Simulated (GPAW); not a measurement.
## AlAs (F-43m): ε∞ against the local-field cutoff

The size of the dielectric matrix of AlAs (F-43m) is raised step by step, on the same bands.

Symmetry: F-43m, No. 216, cubic system. The conventional cell has a = 5.661 Å, b = 5.661 Å, c = 5.661 Å, α = 90.00°, β = 90.00°, γ = 90.00°. Around As on site c lie 4 Al at 2.45 Å. Around Al on site a lie 4 As at 2.45 Å.

Method: GPAW 26.7.0, PBE, RPA, k-mesh 11×11×11, Lorentzian half width 0.15 eV.

Launch of the response step: `OMP_NUM_THREADS=1 python df.py`. The series took 2.1 min in all, its band step included, on 1 thread of Arm Neoverse V1 (shared host).

```tsv
cutoff (eV)	time of the step (s)	ε∞
40	7	8.8176
60	7	8.6035
100	10	8.5917
150	14	?
```

The number of plane waves grows as cutoff^(3/2); a common extrapolation takes the result as linear in its inverse.

Working, on the rows shown:

| x = cutoff^(−3/2) (eV^−3/2) | y = ε∞ |
| --- | --- |
| 0.00395285 | 8.8176 |
| 0.00215166 | 8.6035 |
| 0.001 | 8.5917 |

Means: x̄ = 0.0023682, ȳ = 8.6709. Σ(x − x̄)(y − ȳ) = 0.0003554, Σ(x − x̄)² = 4.430e-06. Slope = 0.0003554 / 4.430e-06 = 80.23; intercept = ȳ − slope · x̄ = 8.4809. The line misses the rows shown by at most 0.05.

Question: What does the fit predict for the withheld row, and how well does it do?

Answer: At x = 0.00054433 the line gives y = 8.5246. The run gave 8.5913, so the extrapolation is off by 0.067, 29 % of the range in the table. The law describes these rows poorly: it misses even the rows shown by over a tenth of the range.

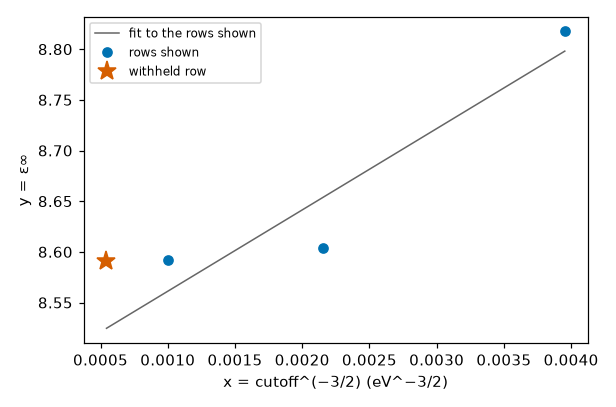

Refitted with all rows, the slope is 67.06 and the intercept 8.5228. The line reaches 8.523 at infinite cutoff, 0.8 % from the last run, while the last two runs differ by 0.00 %. ε∞ moves in steps as shells of reciprocal vectors enter, so the limit is good only to about the larger of these. Excitons are left out; PBE gaps are as a rule too small. The values come from a sum over the points of one k-mesh and carry its error, which grows as the direct gap shrinks. Spin-orbit coupling is left out.

[Logs are printed without paths, hosts, clocks, repeated set-up lines and the standing remarks that a program may print on its own settings, such as how far it seeks lower states.]
